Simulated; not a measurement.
# The band structure of RuP₂

RuP₂, orthorhombic, space group Pnnm (No. 58); a = 5.078 Å, b = 5.839 Å and c = 2.850 Å. The plot shows bands calculated with the LDA functional (a plane-wave cutoff of 420 eV and 4 × 4 × 8 k-points). Dots are the computed points. Zero is the top of the valence band.

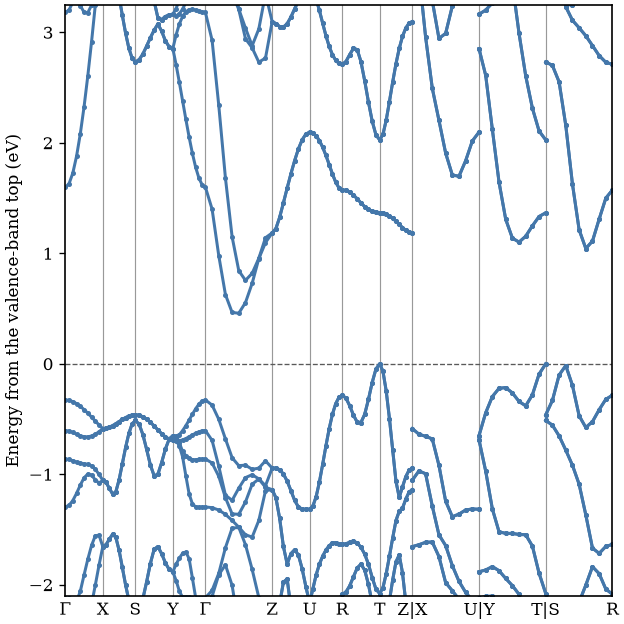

**Where on the path does the valence band peak?** At T.

**Where does the lowest empty state lie?** Between Z and Γ (about 50 % of the way from Z).

**Is the gap on this path direct, and how large is it?** Indirect, 0.46 eV; the smallest vertical gap is 1.31 eV.

Gaps from LDA tend to fall short of measured ones, often by a third or more. Spin–orbit coupling isn't included.

Measured cost: 14 s on 1 × NVIDIA H100 80GB HBM3 (shared by up to 6 runs) with 2 threads of AMD EPYC 7R13 (Zen 3), shared host (SCF and bands, LDA, P2Ru, 6 atoms, k-mesh 4×4×8, cutoff 420 eV).
